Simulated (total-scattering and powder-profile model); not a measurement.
# A simulated diffractometer scan of FePO₄

FePO₄, orthorhombic, space group Cmcm (No. 63), with a = 5.274 Å, b = 7.927 Å and c = 6.450 Å (computed by DFT). The scan is simulated, not measured: kinematic lines for X-rays of 0.6887 Å, an instrument's peak width, crystallites of 40 nm, a background and counting noise; each point is the mean of five steps.

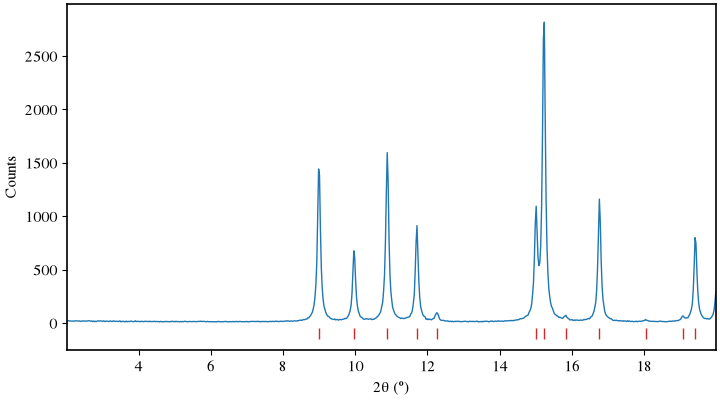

The ticks mark the lines that reach 0.4 % of the strongest; all eight that reach 3 % of the strongest form maxima of their own. The highest peak, at 15.23°, is (112) with d = 2.599 Å.
